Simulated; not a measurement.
## The substitutional impurity Ru_Mg in MgO (Fm-3m) at charge +2

One charge state (+2) of a substitutional impurity in MgO (Fm-3m), run in a cell of 54 host atoms with 1 Mg taken out and 1 Ru put in.

Program: an electronic-structure code. Level of theory: plane-wave PAW DFT, r2SCAN; relaxation and single points of a defect supercell at fixed charge in a uniform background. Results are calculated unless marked as measured.

### Step 1. The structure

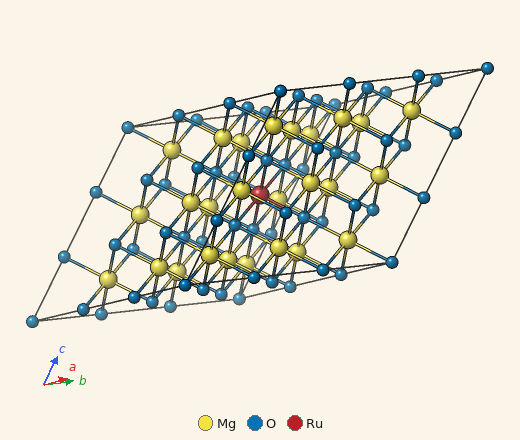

The starting structure, seen from a free direction (magnesium yellow, oxygen blue, ruthenium red). Bonds to atoms that aren't drawn are left out. Some periodic images of atoms are drawn too.

The cell holds 54 atoms: 26 Mg, 27 O and 1 Ru. Cell: a = 8.925 Å, b = 8.925 Å, c = 8.925 Å, α = 60.0°, β = 60.0°, γ = 60.0°. It derives from MgO (space group Fm-3m). Nearest the centre at fractional (0.667, 0.667, 0.333): Ru51 at 0.00 Å, O28 at 2.10 Å, O32 at 2.10 Å, O44 at 2.10 Å, O50 at 2.10 Å, O46 at 2.10 Å, O34 at 2.10 Å, Mg35 at 2.98 Å. The cell carries charge +2.

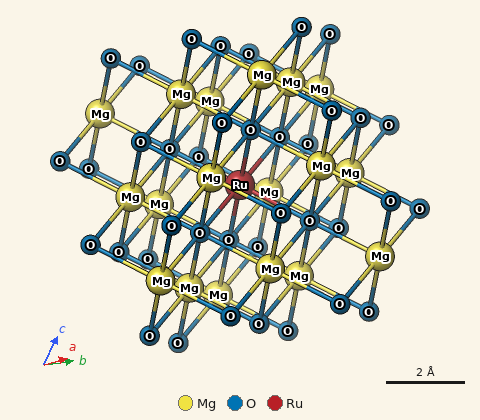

The atoms within 5 Å of the centre.

Screening for the image-charge correction: ε∞ = 3.24, ε0 = 10.37, from a response run on this crystal (DFPT, PBEsol) at that run's own cell.

The cell's shortest repeat is 8.9 Å.

The run is spin-polarised, with the moment locked to 2 μB.

### Step 2. Geometry, r2SCAN

Random displacements of about 0.05 Å break the site symmetry at the start, so that the relaxation can reach a distorted minimum if there is one. Forces are taken at one point at (¼, ¼, ¼). The cell holds 2 electrons fewer than the neutral one, with a uniform background that keeps it neutral on the whole. The moment is locked at 2 μB to get this spin state; other moments, where tried, are runs of their own.

The input, qp2_M2.relax/input.yaml:

```yaml
crystal:
  lattice:
    - [0.0, 6.31124291, 6.31124291]
    - [6.31124291, 0.0, 6.31124291]
    - [6.31124291, 6.31124291, 0.0]
  atoms:
    - { symbol: Mg, position: [0.0, 0.0, 0.0] }
    - { symbol: O, position: [0.16666667, 0.16666667, 0.16666667] }
    - { symbol: Mg, position: [0.0, 0.0, 0.33333333] }
    - { symbol: O, position: [0.16666667, 0.16666667, 0.5] }
    - { symbol: Mg, position: [0.0, 0.0, 0.66666667] }
    - { symbol: O, position: [0.16666667, 0.16666667, 0.83333333] }
    - { symbol: Mg, position: [0.0, 0.33333333, 0.0] }
    - { symbol: O, position: [0.16666667, 0.5, 0.16666667] }
    - { symbol: Mg, position: [0.0, 0.33333333, 0.33333333] }
    - { symbol: O, position: [0.16666667, 0.5, 0.5] }
    - { symbol: Mg, position: [0.0, 0.33333333, 0.66666667] }
    - { symbol: O, position: [0.16666667, 0.5, 0.83333333] }
    - { symbol: Mg, position: [0.0, 0.66666667, 0.0] }
    - { symbol: O, position: [0.16666667, 0.83333333, 0.16666667] }
    - { symbol: Mg, position: [0.0, 0.66666667, 0.33333333] }
    - { symbol: O, position: [0.16666667, 0.83333333, 0.5] }
    - { symbol: Mg, position: [0.0, 0.66666667, 0.66666667] }
    - { symbol: O, position: [0.16666667, 0.83333333, 0.83333333] }
    - { symbol: Mg, position: [0.33333333, 0.0, 0.0] }
    - { symbol: O, position: [0.5, 0.16666667, 0.16666667] }
    - { symbol: Mg, position: [0.33333333, 0.0, 0.33333333] }
    - { symbol: O, position: [0.5, 0.16666667, 0.5] }
    - { symbol: Mg, position: [0.33333333, 0.0, 0.66666667] }
    - { symbol: O, position: [0.5, 0.16666667, 0.83333333] }
    - { symbol: Mg, position: [0.33333333, 0.33333333, 0.0] }
    - { symbol: O, position: [0.5, 0.5, 0.16666667] }
    - { symbol: Mg, position: [0.33333333, 0.33333333, 0.33333333] }
    - { symbol: O, position: [0.5, 0.5, 0.5] }
    - { symbol: Mg, position: [0.33333333, 0.33333333, 0.66666667] }
    - { symbol: O, position: [0.5, 0.5, 0.83333333] }
    - { symbol: Mg, position: [0.33333333, 0.66666667, 0.0] }
    - { symbol: O, position: [0.5, 0.83333333, 0.16666667] }
    - { symbol: Mg, position: [0.33333333, 0.66666667, 0.33333333] }
    - { symbol: O, position: [0.5, 0.83333333, 0.5] }
    - { symbol: Mg, position: [0.33333333, 0.66666667, 0.66666667] }
    - { symbol: O, position: [0.5, 0.83333333, 0.83333333] }
    - { symbol: Mg, position: [0.66666667, 0.0, 0.0] }
    - { symbol: O, position: [0.83333333, 0.16666667, 0.16666667] }
    - { symbol: Mg, position: [0.66666667, 0.0, 0.33333333] }
    - { symbol: O, position: [0.83333333, 0.16666667, 0.5] }
    - { symbol: Mg, position: [0.66666667, 0.0, 0.66666667] }
    - { symbol: O, position: [0.83333333, 0.16666667, 0.83333333] }
    - { symbol: Mg, position: [0.66666667, 0.33333333, 0.0] }
    - { symbol: O, position: [0.83333333, 0.5, 0.16666667] }
    - { symbol: Mg, position: [0.66666667, 0.33333333, 0.33333333] }
    - { symbol: O, position: [0.83333333, 0.5, 0.5] }
    - { symbol: Mg, position: [0.66666667, 0.33333333, 0.66666667] }
    - { symbol: O, position: [0.83333333, 0.5, 0.83333333] }
    - { symbol: Mg, position: [0.66666667, 0.66666667, 0.0] }
    - { symbol: O, position: [0.83333333, 0.83333333, 0.16666667] }
    - { symbol: Ru, position: [0.66666667, 0.66666667, 0.33333333], spin: 2.0 }
    - { symbol: O, position: [0.83333333, 0.83333333, 0.5] }
    - { symbol: Mg, position: [0.66666667, 0.66666667, 0.66666667] }
    - { symbol: O, position: [0.83333333, 0.83333333, 0.83333333] }
  host:
    repeats: [3, 3, 3]
    atoms:
      - { symbol: Mg, position: [0.0, 0.0, 0.0] }
      - { symbol: O, position: [0.5, 0.5, 0.5] }
total_charge: 2
basis:
  ecutwfc: 500
  xc_grid: 2
hamiltonian:
  xc: r2scan
  pseudopotentials: { kind: paw, paw: { folder: soft_1 } }
kpoints:
  mp_grid: { grid: [1, 1, 1], shift: [0.25, 0.25, 0.25] }
magnetization:
  spin_polarized: true
  initial_magnetization: 2
  spin_locking: { lock_magnetization: hard }
scf:
  occupations: { method: fixed }
  max_iter: 80
output:
  forces: true
  charged_corrections:
    epsilon: 3.24
    static_epsilon: 10.37
    defect_position: [0.666667, 0.666667, 0.333333]
relax:
  f_tol: 0.02
  max_steps: 80
  random_displacement: { amplitude: 0.05, seed: 7944 }
checkpoint:
  write: "../qp2_M2.relax.run"
  compress: false
  write_wavefunctions: true
  write_every: 100000
```

Run with:

```bash
$ dft run input.yaml --threads 4 --pin off --max-ram 15073MiB --backend cpu --events-out ev --progress --plain --runs-dir out
```

Numbers of over 12 decimals in the logs are rounded to 6 here.

The log of the run:

```text
[... repeated set-up lines and file paths are left out, and long positions are rounded to six places ...]
Warning: This run holds its total moment fixed (magnetization.spin_locking.lock_magnetization: hard) and mixes its density by anderson or broyden (scf.mixing.algorithm, typed or taken by auto). [...]
Engine: dft, aarch64-unknown-linux-gnu
Pseudopotentials: kind: paw
Pseudopotential: Mg, paw, valence charge 10, recommended cutoff 500 eV (meta_gga), soft_1/Mg.paw
Pseudopotential: O, paw, valence charge 6, recommended cutoff 500 eV (meta_gga), soft_1/O.paw
Pseudopotential: Ru, paw, valence charge 16, recommended cutoff 500 eV (meta_gga), soft_1/Ru.paw
Functional definition: r2SCAN
  parameter k0 = 0.174
  parameter k1 = 0.065
  parameter a1 = 4.9479
  exchange = r2scan_x(k0 = k0, k1 = k1, a1 = a1)
  correlation = r2scan_c
Crystal: 54 atoms, lattice volume = 502.776 Å³
Basis set: ecut = 500 eV, 12675 PW (Γ), exchange–correlation on 144×144×144 points (8 copies of the dense FFT grid, shifted against one another)
Bands: 273, of which v1, the nominal top of the filled ones, is band 218 counted from 1 (217 counted from 0)
Symmetry: 1 space group operations
k-points: 1
Non-local potential: Mg, projectors of the file, l = 0: 3, l = 1: 2, l = 2: 1
Non-local potential: O, projectors of the file, l = 0: 2, l = 1: 2, l = 2: 1
Non-local potential: Ru, projectors of the file, l = 0: 3, l = 1: 2, l = 2: 2, l = 3: 1
PAW form: soft (Blöchl's): semilocal exchange-correlation on the pseudo side does not see the compensation charge
PAW frozen core: Mg, regenerated for the run's functional (the file was generated under x = pbe(κ = 0.804, μ = 0.219515), c = pbe(β = 0.066725))
PAW frozen core: O, regenerated for the run's functional (the file was generated under x = pbe(κ = 0.804, μ = 0.219515), c = pbe(β = 0.066725))
PAW frozen core: Ru, regenerated for the run's functional (the file was generated under x = pbe(κ = 0.804, μ = 0.219515), c = pbe(β = 0.066725))
PAW one-centre angular grid: Mg, 302 points (default); XC on 224 Gauss nodes
PAW one-centre angular grid: O, 302 points (default); XC on 160 Gauss nodes
PAW one-centre angular grid: Ru, 590 points (default); XC on 160 Gauss nodes
Initial density: superposition of atomic densities (chi_scale 0.1, normalization cell, long waves kept (reshape's long-wave potential 0.26 eV rms))
Starting moments: Σ|m| = 2 μB on 1 of 54 sites
Initial wavefunctions: pseudopotential atomic-orbital guess
Functional: x = r2scan, c = r2scan; τ floored in thin density (d = 2e-4 eV/Å³)
SCF iter   1: F=—  HF=-71430.931775 eV  |F-HF|=—  |Δ(HF+E_count)|=         —  Δρ=5.59e-2 (↑5.45e-2 ↓5.59e-2)  dr2=8.65e1  dr2_τ=9.88e-1  dr2_m=4.96e-1  M=2.000 μB ∫|m|=3.648 μB  β_m=1.20  ethr=3.10e-3  ⟨swp⟩=5.0  Hψ=1552  notcnv=0  defer=102
preconditioner: auto → Resta (q_TF=auto, 2.664 Å⁻¹)  ε∞=3.1  [insulator: Δε(μ)=0.537 eV  Ē_g=16.782 eV  n_scr=168 (ndim 8)  ℏωp=24.6 eV  f_vac=0.000  ε∞_Penn≈3.1]
spin=Collinear: Resta preconditioning applied to the charge; magnetization (m = ρ↑ − ρ↓) channel mixes plain (no charge-response kernel on spin).
SCF iter   2: F=—  HF=-71426.634372 eV  |F-HF|=—  |Δ(HF+E_count)|=    4.30e0  Δρ=3.60e-2 (↑3.37e-2 ↓3.60e-2)  dr2=1.55e1  dr2_τ=4.06e-1  dr2_m=4.70e-1  M=2.000 μB ∫|m|=2.360 μB  β_m=1.20  ethr=3.10e-3  ⟨swp⟩=3.5  Hψ=984  notcnv=0  defer=106  κ⁻¹=1.0e0(r=1)
SCF iter   3: F=—  HF=-71428.472237 eV  |F-HF|=—  |Δ(HF+E_count)|=    1.84e0  Δρ=2.24e-2 (↑2.24e-2 ↓2.14e-2)  dr2=6.16e0  dr2_τ=6.35e-2  dr2_m=5.78e-2  M=2.000 μB ∫|m|=2.219 μB  β_m=1.20  ethr=3.10e-3  ⟨swp⟩=2.5  Hψ=974  notcnv=0  defer=106  κ⁻¹=5.9e-2(r=2)
SCF iter   4: F=—  HF=-71430.330362 eV  |F-HF|=—  |Δ(HF+E_count)|=    1.86e0  Δρ=1.04e-2 (↑9.89e-3 ↓1.04e-2)  dr2=1.37e0  dr2_τ=2.04e-2  dr2_m=2.33e-2  M=2.000 μB ∫|m|=2.201 μB  β_m=1.20  ethr=1.41e-3  ⟨swp⟩=2.5  Hψ=993  notcnv=0  defer=106  κ⁻¹=2.3e-2(r=3)
SCF iter   5: F=—  HF=-71431.109578 eV  |F-HF|=—  |Δ(HF+E_count)|=   7.79e-1  Δρ=4.10e-3 (↑4.07e-3 ↓4.10e-3)  dr2=1.96e-1  dr2_τ=3.63e-3  dr2_m=8.41e-4  M=2.000 μB ∫|m|=2.182 μB  β_m=1.20  ethr=3.14e-4  ⟨swp⟩=2.0  Hψ=927  notcnv=0  defer=106  κ⁻¹=2.4e-3(r=4)
SCF iter   6: F=—  HF=-71431.191595 eV  |F-HF|=—  |Δ(HF+E_count)|=   8.20e-2  Δρ=2.14e-3 (↑2.01e-3 ↓2.14e-3)  dr2=4.27e-2  dr2_τ=6.53e-4  dr2_m=5.98e-4  M=2.000 μB ∫|m|=2.175 μB  β_m=1.20  ethr=4.50e-5  ⟨swp⟩=2.0  Hψ=838  notcnv=0  defer=106  κ⁻¹=4.7e-4(r=5)
SCF iter   7: F=—  HF=-71431.209119 eV  |F-HF|=—  |Δ(HF+E_count)|=   1.75e-2  Δρ=1.23e-3 (↑9.97e-4 ↓1.23e-3)  dr2=1.10e-2  dr2_τ=1.68e-4  dr2_m=2.39e-4  M=2.000 μB ∫|m|=2.173 μB  β_m=1.20  ethr=9.80e-6  ⟨swp⟩=3.0  Hψ=880  notcnv=0  defer=106  κ⁻¹=7.4e-5(r=6)
SCF iter   8: F=—  HF=-71431.214109 eV  |F-HF|=—  |Δ(HF+E_count)|=   4.99e-3  Δρ=6.48e-4 (↑5.52e-4 ↓6.48e-4)  dr2=3.09e-3  dr2_τ=3.75e-5  dr2_m=3.40e-5  M=2.000 μB ∫|m|=2.172 μB  β_m=1.20  ethr=2.52e-6  ⟨swp⟩=2.0  Hψ=876  notcnv=0  defer=106  κ⁻¹=1.9e-5(r=7)
SCF iter   9: F=—  HF=-71431.216121 eV  |F-HF|=—  |Δ(HF+E_count)|=   2.01e-3  Δρ=3.25e-4 (↑3.25e-4 ↓2.86e-4)  dr2=7.36e-4  dr2_τ=1.15e-5  dr2_m=2.36e-5  M=2.000 μB ∫|m|=2.172 μB  β_m=1.20  ethr=7.08e-7  ⟨swp⟩=2.0  Hψ=875  notcnv=0  defer=106  κ⁻¹=6.5e-6(r=8)
SCF iter  10: F=—  HF=-71431.216423 eV  |F-HF|=—  |Δ(HF+E_count)|=   3.03e-4  Δρ=1.88e-4 (↑1.48e-4 ↓1.88e-4)  dr2=1.25e-4  dr2_τ=7.34e-6  dr2_m=4.82e-5  M=2.000 μB ∫|m|=2.172 μB  β_m=1.20  ethr=1.69e-7  ⟨swp⟩=2.0  Hψ=865  notcnv=0  defer=106  κ⁻¹=7.5e-5(r=8)
SCF iter  11: F=—  HF=-71431.216576 eV  |F-HF|=—  |Δ(HF+E_count)|=   1.52e-4  Δρ=2.30e-4 (↑9.45e-5 ↓2.30e-4)  dr2=1.46e-4  dr2_τ=5.81e-6  dr2_m=4.16e-5  M=2.000 μB ∫|m|=2.172 μB  β_m=1.20  ethr=2.87e-8  ⟨swp⟩=2.0  Hψ=863  notcnv=0  defer=106  κ⁻¹=7.2e-6(r=8)
SCF iter  12: F=—  HF=-71431.216619 eV  |F-HF|=—  |Δ(HF+E_count)|=   4.32e-5  Δρ=2.04e-4 (↑8.87e-5 ↓2.04e-4)  dr2=1.25e-4  dr2_τ=4.39e-6  dr2_m=2.83e-5  M=2.000 μB ∫|m|=2.172 μB  β_m=1.20  ethr=2.87e-8  ⟨swp⟩=2.0  Hψ=863  notcnv=0  defer=106  κ⁻¹=4.6e-6(r=8)
SCF iter  13: F=—  HF=-71431.216672 eV  |F-HF|=—  |Δ(HF+E_count)|=   5.30e-5  Δρ=1.10e-4 (↑7.29e-5 ↓1.10e-4)  dr2=5.29e-5  dr2_τ=1.75e-6  dr2_m=4.59e-6  M=2.000 μB ∫|m|=2.172 μB  β_m=1.20  ethr=2.86e-8  ⟨swp⟩=3.0  Hψ=990  notcnv=0  defer=106  κ⁻¹=1.6e-5(r=8)
SCF iter  14: F=—  HF=-71431.216722 eV  |F-HF|=—  |Δ(HF+E_count)|=   5.04e-5  Δρ=4.00e-5 (↑3.83e-5 ↓4.00e-5)  dr2=1.14e-5  dr2_τ=4.47e-7  dr2_m=2.23e-7  M=2.000 μB ∫|m|=2.172 μB  β_m=1.20  ethr=1.21e-8  ⟨swp⟩=3.0  Hψ=992  notcnv=0  defer=106  κ⁻¹=5.2e-5(r=8)
[...]
SCF iter   2: F=—  HF=-71433.219983 eV  |F-HF|=—  |Δ(HF+E_count)|=   6.18e-4  Δρ=5.60e-5 (↑5.21e-5 ↓5.60e-5)  dr2=3.41e-5  dr2_τ=5.69e-7  dr2_m=2.95e-7  M=2.000 μB ∫|m|=2.169 μB  β_m=1.20  ethr=1.37e-8  ⟨swp⟩=2.0  Hψ=994  notcnv=0  defer=101  κ⁻¹=1.0e0(r=1)
SCF iter   3: F=—  HF=-71433.219987 eV  |F-HF|=—  |Δ(HF+E_count)|=   3.36e-6  Δρ=3.97e-5 (↑3.14e-5 ↓3.97e-5)  dr2=1.31e-5  dr2_τ=2.08e-7  dr2_m=2.56e-7  M=2.000 μB ∫|m|=2.169 μB  β_m=1.20  ethr=7.83e-9  ⟨swp⟩=2.0  Hψ=880  notcnv=0  defer=101  κ⁻¹=6.8e-2(r=2)
SCF iter   4: F=—  HF=-71433.219990 eV  |F-HF|=—  |Δ(HF+E_count)|=   3.46e-6  Δρ=3.11e-5 (↑2.06e-5 ↓3.11e-5)  dr2=4.61e-6  dr2_τ=4.68e-8  dr2_m=1.43e-7  M=2.000 μB ∫|m|=2.169 μB  β_m=1.20  ethr=3.02e-9  ⟨swp⟩=2.0  Hψ=881  notcnv=0  defer=101  κ⁻¹=2.7e-3(r=3)
SCF iter   5: F=—  HF=-71433.219991 eV  |F-HF|=—  |Δ(HF+E_count)|=   5.91e-7  Δρ=2.26e-5 (↑1.69e-5 ↓2.26e-5)  dr2=2.53e-6  dr2_τ=2.15e-8  dr2_m=4.31e-8  M=2.000 μB ∫|m|=2.169 μB  β_m=1.20  ethr=1.06e-9  ⟨swp⟩=2.0  Hψ=855  notcnv=0  defer=101  κ⁻¹=1.3e-3(r=4)
SCF iter   6: F=—  HF=-71433.219991 eV  |F-HF|=—  |Δ(HF+E_count)|=   4.25e-7  Δρ=7.32e-6 (↑7.32e-6 ↓5.14e-6)  dr2=2.24e-7  dr2_τ=3.72e-9  dr2_m=1.59e-8  M=2.000 μB ∫|m|=2.169 μB  β_m=1.20  ethr=5.80e-10  ⟨swp⟩=3.0  Hψ=1047  notcnv=0  defer=101  κ⁻¹=7.0e-4(r=5)
SCF iter   7: F=—  HF=-71433.219991 eV  |F-HF|=—  |Δ(HF+E_count)|=   1.46e-7  Δρ=4.04e-6 (↑3.51e-6 ↓4.04e-6)  dr2=6.88e-8  dr2_τ=2.20e-9  dr2_m=1.40e-8  M=2.000 μB ∫|m|=2.169 μB  β_m=1.20  ethr=2.29e-11  ⟨swp⟩=4.0  Hψ=1402  notcnv=0  κ⁻¹=3.4e-4(r=6)
SCF iter   8: F=-71433.219992 eV  HF=-71433.219992 eV  |F-HF|=1.75e-9  |Δ(HF+E_count)|=   3.67e-8  Δρ=1.92e-6 (↑1.53e-6 ↓1.92e-6)  dr2=1.73e-8  dr2_τ=4.38e-10  dr2_m=1.77e-9  M=2.000 μB ∫|m|=2.169 μB  ethr=1.58e-11  ⟨swp⟩=4.0  Hψ=1672  notcnv=0
SCF 8 converged in 8 iterations: F = -71433.219992 eV  dr2 = 1.73e-8
relax step   8: F+E_penalty+E_count = -71433.21999151 eV  Δ(F+E_penalty+E_count) = -7.728e-5 eV  max|allowed force component| = 3.568e-3 eV/Å  Δτ_max = 0.0015 Å  (8 SCF iters, accepted)
NSCF: frozen V_eff on 1 k-points
the band table was solved once a step of the walk had ended and its energy, with any forces and stress, was formed, with the checks that follow a solve (2276 applications of the Hamiltonian). They found nothing against the state; [...]
iter 1 solved again at ethr=3.98e-12 eV; its pass at ethr=3.10e-3 eV (dr2=1.73e-8 eV) is discarded
SCF iter   1: F=—  HF=-71433.219992 eV  |F-HF|=—  |Δ(HF+E_count)|=         —  Δρ=1.92e-6 (↑1.53e-6 ↓1.92e-6)  dr2=1.73e-8  dr2_τ=4.38e-10  dr2_m=1.77e-9  M=2.000 μB ∫|m|=2.169 μB  β_m=1.20  ethr=3.98e-12  ⟨swp⟩=1.0  Hψ=1516  notcnv=0
SCF iter   2: F=-71433.219992 eV  HF=-71433.219992 eV  |F-HF|=1.21e-9  |Δ(HF+E_count)|=   2.76e-9  Δρ=1.67e-6 (↑1.17e-6 ↓1.67e-6)  dr2=1.23e-8  dr2_τ=2.71e-10  dr2_m=8.34e-10  M=2.000 μB ∫|m|=2.169 μB  ethr=3.97e-12  ⟨swp⟩=3.0  Hψ=1374  notcnv=0
SCF 9 converged in 2 iterations: F = -71433.219992 eV  dr2 = 1.23e-8
NSCF: frozen V_eff on 1 k-points
the band table was solved once a step of the walk had ended and its energy, with any forces and stress, was formed, with the checks that follow a solve (1587 applications of the Hamiltonian). They found nothing against the state; [...]
SCF converged after 2 iterations
Stability not checked: this state was not tested for a lower state beside it, because the mixer in use, unlike msr1, does not test its closes by its own steps (another_mixer; see scf.mixing.algorithm and scf.lower_state_search)
Magnetization: 2.0000 μB (219.0000 up, 217.0000 down)
Absolute magnetization: 2.1751 μB (∫|ρ↑−ρ↓|, with the PAW one-centre terms)
Spin contamination: 0.0078 ħ² per cell (⟨S²⟩ above its minimum at these occupations)
Per-site moments (μB) at R_I (Å): [(-9.215054615996592e-5, 0.849129), (-0.0011578, 0.858870), (1.7633004376853967e-5, 0.868756), [... 51 left out ...]
Free energy (F): -71433.219992 eV
Harris-Foulkes:  -71433.219992 eV  (|F-HF|=1.21e-9)
Internal energy: -71433.219992 eV  (E = F + TS)
E sigma→0 (E₀):  -71433.219992 eV
Fermi energy:    9.340048 (↑ 8.752337, ↓ 9.340048) eV
--- Per-component energies (eV) ---
  E_band       = -8269.605081
  E_kinetic    = 6960.608606
  E_local      = -45881.169553  (includes V_loc(G=0)·N_el)
  E_nonlocal   = 6873.659406
  E_hartree    = 15275.173589
  E_xc         = -2781.411145
  E_vxc        = -4009.206938  (∫ρ·V_xc dr)
  E_paw        = -15883.508150  (= ΣΔE_a)
  E_vpaw       = -3021.376480  (= ΣTr[D̂ρ^β])
  E_aug_tail   = 0.008792  (compensation charges beyond the density's cutoff)
  E_vtau       = 257.524002  (kinetic-family band-sum trace: ∫τ·v_τ [+ j·A + Jᵃ·Aᵃ] dr)
  E_ewald      = -35994.726765
  E_core_change = -1.854772  (= ΣΔE_core)
  E_smearing   = -0.000000  (= −TS)
  E_closure    = 0.000000  (closes the sum)
  E_deformation_potential = 37.371833  (in the stress; not in F)
  Σ components = -71433.219992   (vs F -71433.219992, Δ=0.00e0)
--- Forces (eV/Å), atoms counted from 1 ---
  atom   1  Mg    -0.00091491     0.00004982     0.00129184
  atom   2  O      0.00015683     0.00019895     0.00060897
  [... 25 atoms left out ...]
  atom  28  O      0.00153123     0.00076125     0.00179622
  [... 3 atoms left out ...]
  atom  32  O      0.00005674     0.00265985     0.00061704
  [... 1 atom left out ...]
  atom  34  O      0.00201825     0.00042334    -0.00048413
  atom  35  Mg    -0.00009789    -0.00004522    -0.00167290
  [... 8 atoms left out ...]
  atom  44  O     -0.00106825     0.00053513     0.00123601
  [... 1 atom left out ...]
  atom  46  O      0.00002266    -0.00100769     0.00028321
  atom  47  Mg     0.00016255    -0.00169500    -0.00262229
  [... 2 atoms left out ...]
  atom  50  O     -0.00079770    -0.00030118     0.00158709
  atom  51  Ru     0.00101665    -0.00210867    -0.00348007
  [... 1 atom left out ...]
  atom  53  Mg     0.00168226    -0.00114844    -0.00115741
  [... 1 atom left out ...]
  max |Σ_I F_I| component: 8.20e-3 eV/Å
--- Charged-cell corrections in eV (Makov–Payne, q = +2.000 e, ε = 10.370) ---
  F (periodic)     = -71433.219992  (uncorrected; the corrections below are reported, never added to it)
  E_corr1          = +1.008752  (monopole, q²α_M/2εL)
  F Makov-Payne    = -71432.211239  (F + E_corr1; no measured alignment; for a localised charge, not one spread in a band: unchecked)
  no potential alignment in this run, which stands beside a crystal: run the host's input off dft write-host-input, and read the two finished runs by dft place-levels (neither reads a slab, a wire or a sheet, whose cell leaves a vacuum)
--- Band table (eV) ---
  k-point 0 ↑: bands = ["-67.3157", "-66.8345", "-66.8344", "-66.8166", [... 265 left out ...] "21.4828", "21.6977", "21.7604", "21.7790"]
  k-point 0 ↓: bands = ["-66.8346", "-66.8345", "-66.8162", "-66.8152", [... 265 left out ...] "21.4969", "21.7164", "21.7733", "21.8013"]
--- Relaxed structure (8 steps of the walk, 8 accepted, 0 SCFs on fresh bases) ---
  F+E_penalty+E_count = -71433.21999151 eV   max|allowed force component| = 3.568e-3 eV/Å
  atoms:
    - { symbol: Mg, position: [0.003360, 0.003967, -0.003574] }
    - { symbol: O, position: [0.166453, 0.167046, 0.165619] }
    [... 25 atoms left out ...]
    - { symbol: O, position: [0.509661, 0.510233, 0.491125] }
    [... 3 atoms left out ...]
    - { symbol: O, position: [0.503703, 0.830447, 0.170562] }
    [... 1 atom left out ...]
    - { symbol: O, position: [0.503069, 0.829760, 0.496125] }
    - { symbol: Mg, position: [0.327175, 0.668636, 0.672583] }
    [... 8 atoms left out ...]
    - { symbol: O, position: [0.829840, 0.504302, 0.170573] }
    [... 1 atom left out ...]
    - { symbol: O, position: [0.829186, 0.503631, 0.496158] }
    - { symbol: Mg, position: [0.668053, 0.327778, 0.672590] }
    [... 2 atoms left out ...]
    - { symbol: O, position: [0.823226, 0.823824, 0.175599] }
    - { symbol: Ru, position: [0.666461, 0.667034, 0.333354] }
    [... 1 atom left out ...]
    - { symbol: Mg, position: [0.666479, 0.667026, 0.671132] }
    [... 1 atom left out ...]
```

It took 3.9 min on 4 threads of Arm Neoverse V2, shared host; peak memory 2.5 GiB.

[end of part 1 of 2]

[Logs are printed without paths, hosts, clocks, repeated set-up lines and the standing remarks that a program may print on its own settings, such as how far it seeks lower states.]

[Hosts, paths, dates, database ids (printed as entryN), source tags and the programs' standing remarks are cut or masked in the printed files.]

[A defect's name tells the site on which it was built; relaxed atoms can leave that site.]

[For some hosts the program warned that the k-mesh of the response run may be too coarse for force constants and the static dielectric constant; such warnings are not shown here.]
